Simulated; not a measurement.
# Magnetic state of Dy in R-3m, not its usual structure from several starts

Aim: find out whether Dy in R-3m, not its usual structure carries moments, and which collinear order costs least.

Program: an electronic-structure code. Level of theory: PBE with U = 6 eV on Dy f; plane-wave spin-polarised DFT, collinear, default PAW files, self-consistent single point. Results are calculated unless marked as measured.

This is not the structure that Dy takes at ambient pressure and room temperature (hexagonal, No. 194); it is a model or a phase of other conditions.

In doubt: a part-filled 4f shell, where there is one, can sit in one of many states, so energies may not be the lowest and differences between runs may mislead.

## (1) The structure

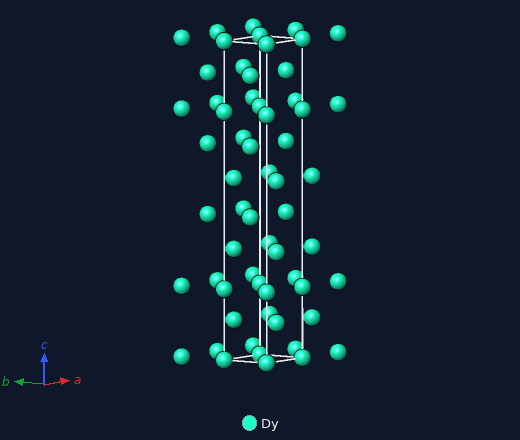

The starting structure, seen from a free direction (dysprosium teal). 2×2×1 cells are drawn. This picture shows the conventional cell, with its axes. Some periodic images of atoms are drawn too.

## (2) Order 1, typed as ferro +++

A self-consistent run from these starting moments shows which magnetic state they lead to.

All moments start parallel, the simplest order.

Input file input.yaml:

```yaml
crystal:
  lattice:
    - [1.7933365498, 1.0353833398, 8.5143063909]
    - [-1.7933365498, 1.0353833398, 8.5143063909]
    - [0.0, -2.0707666795, 8.5143063909]
  atoms:
    - { symbol: Dy, position: [0.0, 0.0, 0.0], spin: 5.0 }
    - { symbol: Dy, position: [0.22202633, 0.22202633, 0.22202633], spin: 5.0 }
    - { symbol: Dy, position: [0.77797367, 0.77797367, 0.77797367], spin: 5.0 }
magnetization:
  spin_polarized: true
kpoints:
  mp_grid: { grid: [12, 12, 12] }
hamiltonian:
  xc: pbe
  hubbard: { sites: [{ species: Dy, l: f, u_eff: 6.0 }] }
scf:
  occupations: { method: fermi_dirac, width: 0.15 }
  lower_state_search: "off"
checkpoint:
  write: ground.run
  compress: false
  write_wavefunctions: false
  write_every: 100000
```

Run with:

```sh
> dft run input.yaml --threads 2 --pin off --max-ram 5120MiB --backend cpu --events-out ev --progress --plain --runs-dir out
```

Numbers of over 12 decimals in the logs are rounded to 6 here.

The log of the run:

```text
basis.fft_grid_basis auto: the FFT boxes are laid along the combinations [[1, 0, -1], [0, 1, -1], [0, 0, 1]] of the cell's own vectors, 3.587, 3.587 and 8.763 Å long. The dense box has 24×24×60 points. Along the cell's own vectors, as sized, it would have 60×60×60, 6.25 times as many. Of the 12 symmetry operations that the crystal satisfies within crystal.symmetry.tolerance (time reversal apart; of a slab, those that [...]
Dy: projections on atomic orbitals take those of the free atom [Kr 4d10] 4f10 5s2 5p6 5d0 6s2, of charge +0.00 (hamiltonian.pseudopotentials.projection_atoms); the dataset's partial waves leave at most 3.1e-4 of an orbital's norm unspanned inside its sphere
band count auto-derived: 46, from the close of a first SCF at 45 (N_el = 60.0; filled up to band 30; 45 by the electrons, moments and atoms)
Engine: dft, aarch64-unknown-linux-gnu
Pseudopotentials: kind: paw
Pseudopotential: Dy, paw, valence charge 20, recommended cutoff 420 eV (normal), Dy.paw
Functional definition: PBE
  parameter kappa = 0.804
  parameter beta = 0.066725
  exchange = pbe_x(kappa = kappa, mu = beta*pi^2/3)
  correlation = pbe_c(beta = beta)
Crystal: 3 atoms, lattice volume = 94.856 Å³
Basis set: ecut = 420 eV, 1811 PW (Γ), FFT grids on a1−a3, a2−a3, a3
Bands: 45, of which v1, the nominal top of the filled ones, is band 30 counted from 1 (29 counted from 0)
Symmetry: 12 space group operations
Space group: R-3m (ITA 166), of the structure as read, at distance tolerance 4.6e-5 Å
Magnetic group: BNS 166.97 (UNI 1327), of the structure as read, at distance tolerance 4.6e-5 Å
k-points: 189 of 1728
Non-local potential: Dy, projectors of the file, l = 0: 3, l = 1: 2, l = 2: 2, l = 3: 3
PAW form: soft (Blöchl's): semilocal exchange-correlation on the pseudo side does not see the compensation charge
PAW one-centre angular grid: Dy, 590 points (default); XC on 64 Gauss nodes
Initial density: superposition of atomic densities (chi_scale 0.1, normalization cell)
Starting moments: Σ|m| = 15 μB on 3 of 3 sites
Initial wavefunctions: pseudopotential atomic-orbital guess
Functional: x = pbe(κ = 0.804, μ = 0.219515), c = pbe(β = 0.066725)
SCF iter   1: F=—  HF=-31803.526490 eV  |F-HF|=—  |Δ(HF+E_count)|=         —  Δρ=5.22e-1 (↑1.56e-1 ↓5.22e-1)  dr2=9.46e1  dr2_m=9.87e1  M=21.750 μB ∫|m|=21.750 μB  β_m=1.00  ethr=3.10e-3  ⟨swp⟩=5.6  Hψ=57539  notcnv=0
preconditioner: auto → Kerker (q_TF=auto, 2.528 Å⁻¹)  [metal: Δε(μ)=0.002 eV  Ē_g=11.550 eV  σ=0.150 eV  W_gap=0.00  n_scr=30 (ndim 8)  ℏωp=28.0 eV  f_vac=0.000  D(μ)=11.43/eV (n_scr^D=174)]
spin=Collinear: Kerker preconditioning applied to the charge; magnetization (m = ρ↑ − ρ↓) channel mixes plain (no charge-response kernel on spin).
SCF iter   2: F=—  HF=-31801.453955 eV  |F-HF|=—  |Δ(HF+E_count)|=    2.07e0  Δρ=6.56e-1 (↑1.16e-1 ↓6.56e-1)  dr2=2.20e2  dr2_m=1.23e2  M=6.762 μB ∫|m|=7.071 μB  β_m=0.30  ethr=3.10e-3  ⟨swp⟩=3.9  Hψ=60159  notcnv=0
SCF iter   3: F=—  HF=-31792.072434 eV  |F-HF|=—  |Δ(HF+E_count)|=    9.38e0  Δρ=2.51e-2 (↑1.46e-2 ↓2.51e-2)  dr2=2.43e-1  dr2_m=2.88e-1  M=14.998 μB ∫|m|=14.998 μB  β_m=0.30  ethr=3.10e-3  ⟨swp⟩=4.5  Hψ=59076  notcnv=0  defer=605
SCF iter   4: F=—  HF=-31798.987209 eV  |F-HF|=—  |Δ(HF+E_count)|=    6.91e0  Δρ=5.81e-2 (↑9.67e-3 ↓5.81e-2)  dr2=3.90e0  dr2_m=7.04e-1  M=15.593 μB ∫|m|=15.593 μB  β_m=0.30  ethr=4.04e-4  ⟨swp⟩=3.5  Hψ=37769  notcnv=0  defer=3
SCF iter   5: F=—  HF=-31805.518265 eV  |F-HF|=—  |Δ(HF+E_count)|=    6.53e0  Δρ=4.57e-2 (↑1.33e-2 ↓4.57e-2)  dr2=2.91e0  dr2_m=2.72e-1  M=15.839 μB ∫|m|=15.840 μB  β_m=0.30  ethr=4.04e-4  ⟨swp⟩=2.4  Hψ=34175  notcnv=0  defer=4
SCF iter   6: F=—  HF=-31809.518842 eV  |F-HF|=—  |Δ(HF+E_count)|=    4.00e0  Δρ=4.19e-2 (↑1.47e-2 ↓4.19e-2)  dr2=2.76e0  dr2_m=3.47e-1  M=15.554 μB ∫|m|=15.555 μB  β_m=0.30  ethr=4.04e-4  ⟨swp⟩=3.3  Hψ=39134  notcnv=0
SCF iter   7: F=—  HF=-31812.019831 eV  |F-HF|=—  |Δ(HF+E_count)|=    2.50e0  Δρ=6.29e-2 (↑1.45e-2 ↓6.29e-2)  dr2=6.29e0  dr2_m=6.49e-1  M=15.256 μB ∫|m|=15.258 μB  β_m=0.30  ethr=4.04e-4  ⟨swp⟩=2.5  Hψ=34583  notcnv=0
SCF iter   8: F=—  HF=-31813.627011 eV  |F-HF|=—  |Δ(HF+E_count)|=    1.61e0  Δρ=5.44e-2 (↑2.32e-2 ↓5.44e-2)  dr2=6.85e0  dr2_m=2.46e-1  M=15.241 μB ∫|m|=15.242 μB  β_m=0.30  ethr=4.04e-4  ⟨swp⟩=1.7  Hψ=25633  notcnv=0
SCF iter   9: F=—  HF=-31814.107662 eV  |F-HF|=—  |Δ(HF+E_count)|=   4.81e-1  Δρ=4.36e-2 (↑2.60e-2 ↓4.36e-2)  dr2=5.58e0  dr2_m=8.25e-2  M=15.240 μB ∫|m|=15.242 μB  β_m=0.30  ethr=4.04e-4  ⟨swp⟩=2.6  Hψ=30027  notcnv=0
Mixer restart at iter 9: flushing history
spin-set hold released at iteration 9 (site moments contracting): the magnetisation degrees of freedom join the quasi-Newton model from the next iteration; the mixer history was flushed
[...]
SCF iter  33: F=—  HF=-31813.787902 eV  |F-HF|=—  |Δ(HF+E_count)|=   4.16e-6  Δρ=1.18e-4 (↑1.97e-5 ↓1.18e-4)  dr2=1.74e-5  dr2_m=2.38e-6  M=15.280 μB ∫|m|=15.287 μB  β_m=0.79  ethr=3.12e-7  ⟨swp⟩=1.8  Hψ=18601  notcnv=0  defer=127
SCF iter  34: F=—  HF=-31813.787909 eV  |F-HF|=—  |Δ(HF+E_count)|=   6.72e-6  Δρ=7.26e-5 (↑9.52e-6 ↓7.26e-5)  dr2=5.97e-6  dr2_m=9.74e-7  M=15.281 μB ∫|m|=15.288 μB  β_m=0.78  ethr=2.90e-8  ⟨swp⟩=2.4  Hψ=26753  notcnv=0  defer=127
SCF iter  35: F=—  HF=-31813.787911 eV  |F-HF|=—  |Δ(HF+E_count)|=   1.69e-6  Δρ=7.46e-5 (↑1.12e-5 ↓7.46e-5)  dr2=7.01e-6  dr2_m=1.08e-6  M=15.281 μB ∫|m|=15.288 μB  β_m=0.65  ethr=9.96e-9  ⟨swp⟩=2.0  Hψ=22934  notcnv=0  defer=127
SCF iter  36: F=—  HF=-31813.787912 eV  |F-HF|=—  |Δ(HF+E_count)|=   1.26e-6  Δρ=4.88e-5 (↑2.08e-6 ↓4.88e-5)  dr2=2.38e-6  dr2_m=5.00e-7  M=15.281 μB ∫|m|=15.288 μB  β_m=0.82  ethr=9.96e-9  ⟨swp⟩=2.0  Hψ=27129  notcnv=0  defer=127
SCF iter  37: F=—  HF=-31813.787913 eV  |F-HF|=—  |Δ(HF+E_count)|=   1.37e-6  Δρ=1.81e-5 (↑2.00e-6 ↓1.81e-5)  dr2=2.98e-7  dr2_m=7.96e-8  M=15.281 μB ∫|m|=15.288 μB  β_m=0.85  ethr=3.97e-9  ⟨swp⟩=2.1  Hψ=28435  notcnv=0  defer=127
SCF iter  38: F=—  HF=-31813.787914 eV  |F-HF|=—  |Δ(HF+E_count)|=   5.85e-7  Δρ=1.24e-5 (↑8.41e-7 ↓1.24e-5)  dr2=1.64e-7  dr2_m=3.28e-8  M=15.281 μB ∫|m|=15.288 μB  β_m=0.93  ethr=4.96e-10  ⟨swp⟩=2.4  Hψ=28810  notcnv=0  defer=127
SCF iter  39: F=-31813.787914 eV  HF=-31813.787914 eV  |F-HF|=5.50e-9  |Δ(HF+E_count)|=   2.26e-7  Δρ=3.16e-6 (↑6.52e-7 ↓3.16e-6)  dr2=9.55e-9  dr2_m=2.68e-9  M=15.281 μB ∫|m|=15.288 μB  ethr=1.67e-10  ⟨swp⟩=8.3  Hψ=63328  notcnv=0
SCF 1, on 45 bands, converged in 39 iterations: F = -31813.787914 eV; the run's SCF on all bands comes behind
  greatest PAW one-centre occupation: 1.001 electrons in one spin orbital (limit 2), on the Dy atom at site 2 (counted from 0), in its partial waves of l = 0
The result of the SCF on 45 bands, without forces or a stress, told ahead of the SCF on all bands, whose result is the run's:
SCF converged after 39 iterations
Magnetization: 15.2809 μB (37.6405 up, 22.3595 down)
Absolute magnetization: 15.2837 μB (∫|ρ↑−ρ↓|, with the PAW one-centre terms)
Spin contamination: 0.0607 ħ² per cell (⟨S²⟩ above its minimum at these occupations)
Per-site moments (μB) at R_I (Å): [(4.246027, 1.450882), (5.284199, 1.445881), (5.284199, 1.445881)]
Free energy (F): -31813.787914 eV
Harris-Foulkes:  -31813.787914 eV  (|F-HF|=5.50e-9)
Internal energy: -31813.466033 eV  (E = F + TS)
E sigma→0 (E₀):  -31813.626973 eV
Entropy (-TS):   -0.321881 eV (-107.294 meV/atom)
Fermi energy:    12.447146 eV
--- Per-component energies (eV) ---
  E_band       = -115.710725
  E_kinetic    = 1110.444566
  E_local      = -10311.714045  (includes V_loc(G=0)·N_el)
  E_nonlocal   = 2305.650849
  E_hartree    = 4243.970860
  E_xc         = -552.509150
  E_vxc        = -635.300182  (∫ρ·V_xc dr)
  E_hubbard    = 0.760602  (on-site DFT+U / exact-exchange correction)
  E_vhub       = -81.873166  (the Hubbard potential's part of the band-sum identity)
  E_paw        = -20719.907113  (= ΣΔE_a)
  E_vpaw       = -990.855019  (= ΣTr[D̂ρ^β])
  E_aug_tail   = -0.000010  (compensation charges beyond the density's cutoff)
  E_ewald      = -7890.162592
  E_smearing   = -0.321881  (= −TS)
  E_closure    = 0.000000  (closes the sum)
  Σ components = -31813.787914   (vs F -31813.787914, Δ=0.00e0)
--- Band table (eV; the first three rows and the last of 378) ---
  k-point 0 ↑: bands = [... 26 lower, 7.1930, 8.6620, 8.7356, 8.7356, 8.7797, 9.3193, 9.4484, 9.6167, ... 11 higher]
  k-point 1 ↑: bands = [... 26 lower, 7.3619, 8.6682, 8.7305, 8.7381, 8.7683, 9.3512, 9.5613, 9.6029, ... 11 higher]
  k-point 2 ↑: bands = [... 26 lower, 7.8422, 8.6826, 8.7206, 8.7362, 8.7476, 9.3899, 9.5780, 9.6209, ... 11 higher]
  k-point 188 ↓: bands = [... 26 lower, 13.9840, 13.9840, 14.0075, 14.0075, 14.1374, 14.2231, 14.5336, 14.5336, ... 11 higher]
Bands: 46, of which v1, the nominal top of the filled ones, is band 30 counted from 1 (29 counted from 0)
Initial density: handed on by an earlier stage of this run
Starting moments: Σ|m| = 15 μB on 3 of 3 sites; this step starts from the density that it was given
iter 1 solved again at ethr=1.02e-7 eV; its pass at ethr=3.10e-3 eV (dr2=6.12e-5 eV) is discarded
SCF iter   1: F=—  HF=-31813.787914 eV  |F-HF|=—  |Δ(HF+E_count)|=         —  Δρ=3.71e-6 (↑8.14e-7 ↓3.71e-6)  dr2=1.49e-8  dr2_m=3.89e-9  M=15.281 μB ∫|m|=15.288 μB  β_m=0.30  ethr=1.02e-7  ⟨swp⟩=3.9  Hψ=119944  notcnv=0
eigensolver tolerance schedule: the retry pair's looser diagonalisation over-reported the residual by 4103.85 of it (diagonalisation noise at 0.16 of the residual, at the tolerance the schedule requests for it); recorded, not acted on — ethr = c·dr2/N_el stays at c = 1.0e-1
preconditioner: auto → Kerker (q_TF=auto, 2.528 Å⁻¹)  [metal: Δε(μ)=0.002 eV  Ē_g=13.290 eV  σ=0.150 eV  W_gap=0.00  n_scr=30 (ndim 8)  ℏωp=28.0 eV  f_vac=0.000  D(μ)=4.20/eV (n_scr^D=42)]
spin=Collinear: Kerker preconditioning applied to the charge; magnetization (m = ρ↑ − ρ↓) channel mixes plain (no charge-response kernel on spin).
SCF iter   2: F=-31813.787914 eV  HF=-31813.787914 eV  |F-HF|=7.03e-9  |Δ(HF+E_count)|=   1.34e-7  Δρ=2.76e-6 (↑1.11e-6 ↓2.76e-6)  dr2=1.11e-8  dr2_m=9.79e-10  M=15.281 μB ∫|m|=15.288 μB  ethr=2.48e-11  ⟨swp⟩=9.2  Hψ=78014  notcnv=0
SCF 2 converged in 2 iterations: F = -31813.787914 eV  dr2 = 1.11e-8
SCF converged after 41 iterations (39 of them on 45 bands)
Magnetization: 15.2810 μB (37.6405 up, 22.3595 down)
Absolute magnetization: 15.2838 μB (∫|ρ↑−ρ↓|, with the PAW one-centre terms)
Spin contamination: 0.0607 ħ² per cell (⟨S²⟩ above its minimum at these occupations)
Per-site moments (μB) at R_I (Å): [(4.246063, 1.450882), (5.284200, 1.445881), (5.284200, 1.445881)]
Free energy (F): -31813.787914 eV
Harris-Foulkes:  -31813.787914 eV  (|F-HF|=7.03e-9)
Internal energy: -31813.466018 eV  (E = F + TS)
E sigma→0 (E₀):  -31813.626966 eV
Entropy (-TS):   -0.321896 eV (-107.299 meV/atom)
Fermi energy:    12.447154 eV
--- Per-component energies (eV) ---
  E_band       = -115.710056
  E_kinetic    = 1110.445170
  E_local      = -10311.702861  (includes V_loc(G=0)·N_el)
  E_nonlocal   = 2305.647522
  E_hartree    = 4243.961621
  E_xc         = -552.509551
  E_vxc        = -635.300710  (∫ρ·V_xc dr)
  E_hubbard    = 0.760714  (on-site DFT+U / exact-exchange correction)
  E_vhub       = -81.873088  (the Hubbard potential's part of the band-sum identity)
  E_paw        = -20719.906031  (= ΣΔE_a)
  E_vpaw       = -990.854277  (= ΣTr[D̂ρ^β])
  E_aug_tail   = -0.000010  (compensation charges beyond the density's cutoff)
  E_ewald      = -7890.162592
  E_smearing   = -0.321896  (= −TS)
  E_closure    = 0.000000  (closes the sum)
  Σ components = -31813.787914   (vs F -31813.787914, Δ=0.00e0)
--- Band table (eV; the first three rows and the last of 378) ---
  k-point 0 ↑: bands = [... 26 lower, 7.1930, 8.6621, 8.7357, 8.7357, 8.7798, 9.3194, 9.4484, 9.6168, ... 12 higher]
  k-point 1 ↑: bands = [... 26 lower, 7.3619, 8.6683, 8.7306, 8.7382, 8.7684, 9.3512, 9.5613, 9.6030, ... 12 higher]
  k-point 2 ↑: bands = [... 26 lower, 7.8422, 8.6827, 8.7207, 8.7363, 8.7477, 9.3900, 9.5781, 9.6210, ... 12 higher]
  k-point 188 ↓: bands = [... 26 lower, 13.9840, 13.9840, 14.0074, 14.0074, 14.1374, 14.2231, 14.5336, 14.5336, ... 12 higher]
Occupation matrices written to <dir>
```

Wall time 3.8 min (2 threads of Arm Neoverse V2, shared host); peak memory 1.4 GiB; 7 min of CPU time.

Site moment by atom:

```
atom  site moment (μB)
 Dy1              4.25
 Dy2              5.28
 Dy3              5.28
```

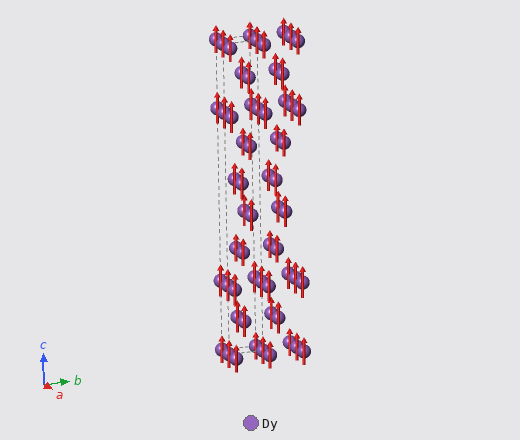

Site moment as arrows, the longest 5.28 μB. Up and down stand for the sign. Arrows give size and sign along the axis of quantisation, drawn up and down the page. 2×2×1 conventional cells are drawn. Some periodic images of atoms are drawn too.

The run ends ferromagnetic, with moments up to 5.28 μB.

## (3) Start 2: antiferro q=(0,1/2,1/2) +−+−−+

Wavevectors q are in fractions of the reciprocal vectors of the first cell as typed.

Now an order with opposed moments, at the same cutoff and smearing.

The cell is doubled to 6 atoms to hold this order.

input.yaml, the sections that differ from step 2:

```yaml
crystal:
  lattice:
    - [1.7933365498, 1.0353833398, 8.5143063909]
    - [-3.5866730996, 2.0707666796, 17.0286127818]
    - [-1.7933365498, -1.0353833397, 17.0286127818]
  atoms:
    - { symbol: Dy, position: [0.0, 0.0, 0.0], spin: 5.0 }
    - { symbol: Dy, position: [0.0, 0.5, 0.0], spin: -5.0 }
    - { symbol: Dy, position: [0.22202633, 0.0, 0.22202633], spin: 5.0 }
    - { symbol: Dy, position: [0.22202633, 0.5, 0.22202633], spin: -5.0 }
    - { symbol: Dy, position: [0.77797367, 0.0, 0.77797367], spin: -5.0 }
    - { symbol: Dy, position: [0.77797367, 0.5, 0.77797367], spin: 5.0 }
kpoints:
  mp_grid: { grid: [12, 6, 12] }
# magnetization, hamiltonian, scf, checkpoint: as in step 2
```

The log of the run:

```text
Dy: projections on atomic orbitals take those of the free atom [Kr 4d10] 4f10 5s2 5p6 5d0 6s2, of charge +0.00 (hamiltonian.pseudopotentials.projection_atoms); the dataset's partial waves leave at most 3.1e-4 of an orbital's norm unspanned inside its sphere
band count auto-derived: 92, from the close of a first SCF at 90 (N_el = 120.0; filled up to band 60; 90 by the electrons, moments and atoms)
Engine: dft, aarch64-unknown-linux-gnu
Pseudopotentials: kind: paw
Pseudopotential: Dy, paw, valence charge 20, recommended cutoff 420 eV (normal), Dy.paw
Functional definition: PBE
  parameter kappa = 0.804
  parameter beta = 0.066725
  exchange = pbe_x(kappa = kappa, mu = beta*pi^2/3)
  correlation = pbe_c(beta = beta)
Error: memory limit exceeded: the `scf loop` phase of `preliminary scf` needs 5.23 GiB against the run's memory maximum of 5.00 GiB; largest carriers: wavefunctions 2.59 GiB, hubbard atomic tables 1.46 GiB, iteration grids 0.34 GiB, unmodelled-tail allowance 0.30 GiB, non-local projections 0.17 GiB; non-local projections is the array of inner products of the pseudopotential's projectors with the orbitals, which an SC [...]
with nothing else changed it takes a maximum of at least 5.23 GiB, with nothing to spare, and 5.75 GiB leaves up to a tenth: --max-ram 5.75GiB where that set the maximum, else more of the term that did, and with no share typed, where 5.75 GiB is over 0.88 of the host's memory or its container's limit, a share of 0.88 or more that holds the maximum too (--max-ram-frac F), where one does; The budget is ten elevenths of [...]
`preliminary scf` is the first of a solve's two SCFs, on fewer bands: with scf.n_extra_bands typed, at a count that the run does not raise, a solve makes one SCF (not on a resume, whose deck is fixed)
```

It took 0.83 s on 2 threads; peak memory 0.33 GiB.

The program refused the input before any cycle.

The program's message: “Error: memory limit exceeded: the `scf loop` phase of `preliminary scf` needs 5.23 GiB against the run's memory maximum of 5.00 GiB; largest carriers: wavefunctions 2.59 GiB, hubbard atomic tables 1.4 …”

The program's reason: memory limit exceeded: the `scf loop` phase of `preliminary scf` needs 5.23 GiB against the run's memory maximum of 5.00 GiB.

## (4) Start 3: antiferro q=(0,0,1/2) +−−++−

The cell is doubled to 6 atoms to hold this order.

input.yaml, the sections that differ from step 3:

```yaml
crystal:
  lattice:
    - [1.7933365498, 1.0353833398, 8.5143063909]
    - [-1.7933365498, 1.0353833398, 8.5143063909]
    - [0.0, -4.141533359, 17.0286127818]
  atoms:
    - { symbol: Dy, position: [0.0, 0.0, 0.0], spin: 5.0 }
    - { symbol: Dy, position: [0.0, 0.0, 0.5], spin: -5.0 }
    - { symbol: Dy, position: [0.22202633, 0.22202633, 0.111013165], spin: -5.0 }
    - { symbol: Dy, position: [0.22202633, 0.22202633, 0.611013165], spin: 5.0 }
    - { symbol: Dy, position: [0.77797367, 0.77797367, 0.388986835], spin: 5.0 }
    - { symbol: Dy, position: [0.77797367, 0.77797367, 0.888986835], spin: -5.0 }
kpoints:
  mp_grid: { grid: [12, 12, 6] }
# magnetization, hamiltonian, scf, checkpoint: as in step 3
```

The log of the run:

```text
Dy: projections on atomic orbitals take those of the free atom [Kr 4d10] 4f10 5s2 5p6 5d0 6s2, of charge +0.00 (hamiltonian.pseudopotentials.projection_atoms); the dataset's partial waves leave at most 3.1e-4 of an orbital's norm unspanned inside its sphere
band count auto-derived: 92, from the close of a first SCF at 90 (N_el = 120.0; filled up to band 60; 90 by the electrons, moments and atoms)
Engine: dft, aarch64-unknown-linux-gnu
Pseudopotentials: kind: paw
Pseudopotential: Dy, paw, valence charge 20, recommended cutoff 420 eV (normal), Dy.paw
[...]
SCF iter  12: F=—  HF=-63749.000052 eV  |F-HF|=—  |Δ(HF+E_count)|=    1.28e2  Δρ=4.36e-1 (↑4.36e-1 ↓4.36e-1)  dr2=1.57e3  dr2_m=5.84e1  M=0.000 μB ∫|m|=28.921 μB  β_m=0.30  ethr=3.10e-3  ⟨swp⟩=7.4  Hψ=76467  notcnv=0  defer=467
SCF iter  13: F=—  HF=-63691.488049 eV  |F-HF|=—  |Δ(HF+E_count)|=    5.75e1  Δρ=3.72e-1 (↑3.72e-1 ↓3.72e-1)  dr2=1.21e3  dr2_m=3.01e1  M=0.000 μB ∫|m|=29.041 μB  β_m=0.30  ethr=3.10e-3  ⟨swp⟩=5.2  Hψ=58577  notcnv=0  defer=1481
Mixer restart at iter 13: flushing history
spin-set hold released at iteration 13 (site moments contracting): the magnetisation degrees of freedom join the quasi-Newton model from the next iteration; the mixer history was flushed
```

The job ended after 4.7 min (2 threads; peak memory 4.7 GiB).

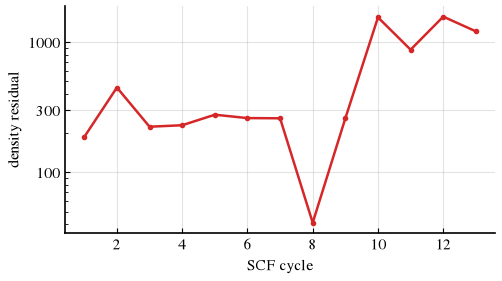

Residual by cycle in this run.

The run was cut off at its time limit.

After 13 cycles the residual stands at 1210.

(Part 1 of 2 ends here.)

[Logs and program files are shortened in this print: banners, set-up blocks, solver, clock and traceback lines can be left out without a mark of their own.]

[Logs are printed without paths, hosts, clocks, repeated set-up lines and the standing remarks that a program may print on its own settings, such as how far it seeks lower states.]

[Hosts, paths, dates, database ids (printed as entryN), source tags and the programs' standing remarks are cut or masked in the printed files.]

[Where a cell is said to come from a database of computed structures, the database is the Materials Project.]
